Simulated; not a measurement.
# As (R-3m, 2 atoms in the cell): mode 6 A1g against volume, fitted and tested on a withheld row

The database entry behind the starting cell differs from later determinations by our own check (old inner coordinate), so it need not match the best structure at ambient conditions.

System: As (R-3m, 2 atoms in the cell), 2 As in the cell. From the study “Phonons of As (R-3m, 2 atoms in the cell) against volume”.

Method: DFT LDA, scalar-relativistic, plane waves, PAW; PAW set soft_1. Settings shared by all rows: cutoff 420 eV, 15×15×15 k-mesh. These are harmonic frequencies at zero temperature: anharmonic shifts, linewidths and thermal expansion are left out. The PAW files were made for PBE; the program adapts parts of them to the functional of the run, but their partial waves stay those of PBE, an approximation that was not tested in this session. Only the zone centre was solved, so an instability at another wavevector cannot show here.

Each mode is tracked from rest by its pattern, and modes that stay within 0.3 cm⁻¹ of each other stand once; shape and atoms are relaxed in each cell where symmetry leaves them free; all runs use 15×15×15 k points and Methfessel-Paxton smearing of 0.2 eV.

The table, with one value held back:

| volume (Å³/atom) | mode 6 A1g (cm⁻¹) |
| --- | --- |
| 18.336 | 223.08 |
| 18.743 | 226.78 |
| 19.151 | 229.62 |
| 19.558 | 232.28 |
| 19.966 | 234.56 |
| 20.17 | 235.48 |
| 20.373 | 236.32 |
| 20.781 | ? |
| 21.188 | 238.12 |
| 21.596 | 239.64 |

Q: What mode 6 A1g should the row at volume = 20.781 Å³/atom hold? Fit a suitable law to the other rows.

**Law.** A mode obeys ln ω = const − γ ln V where its Grüneisen parameter γ is constant; over this range γ drifts, so a cubic in u = ln(V/20.17) is fitted. In symbols, ln ω = c0 + c1 u + c2 u² + c3 u³, with mode 6 A1g in cm⁻¹.

**Fit.** Least squares on 9 rows gives c0 = 5.46107, c1 = 0.35561, c2 = -1.8083 and c3 = 3.85899.

```csv
volume (Å³/atom),ln ω,computed,fit,computed − fit
18.336,5.4075,223.08,223.049,0.031
18.743,5.4240,226.78,226.720,0.060
19.151,5.4364,229.62,229.806,-0.186
19.558,5.4479,232.28,232.359,-0.079
19.966,5.4577,234.56,234.455,0.105
20.17,5.4616,235.48,235.349,0.131
20.373,5.4652,236.32,236.147,0.173
21.188,5.4728,238.12,238.568,-0.448
21.596,5.4791,239.64,239.404,0.236
```

At u = 0 the slope gives γ = −c1 = -0.356, and γ changes by −2 c2 = 3.62 per unit of ln V.

**Prediction.** At volume = 20.781 Å³/atom, the fit gives ln ω = 5.4702, so the law predicts 237.502 cm⁻¹. The computed value is 237.34 cm⁻¹, 0.162 below the prediction (0.1 % of it). The row lies between fitted rows, so this is an interpolation.

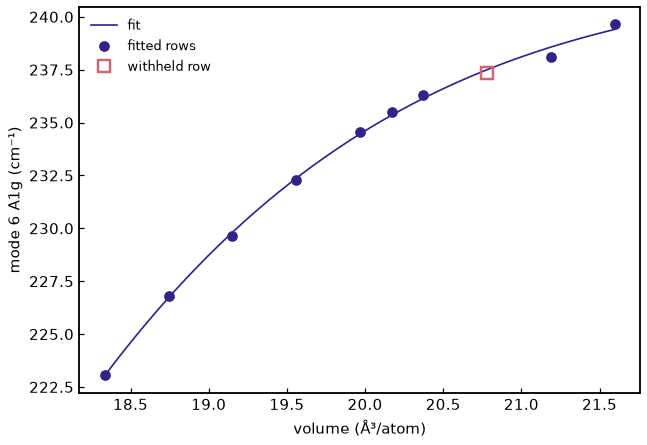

The rows, the fitted law and the withheld row.

Wall times in the study that this comes from, which may hold more runs than are used here (LDA, As, 2 atoms, k-mesh 15×15×15, cutoff 420 eV), all on 4 threads of AMD EPYC 7B13 (Zen 3), shared host:

| run | runs | wall time |
| --- | --- | --- |
| cell relaxation | 11 | 11 to 21 s each |
| DFPT phonons | 10 | 37 to 42 s each |

[Logs are printed without paths, hosts, clocks, repeated set-up lines and the standing remarks that a program may print on its own settings, such as how far it seeks lower states.]

[Hosts, paths, dates, database ids (printed as entryN), source tags and the programs' standing remarks are cut or masked in the printed files.]
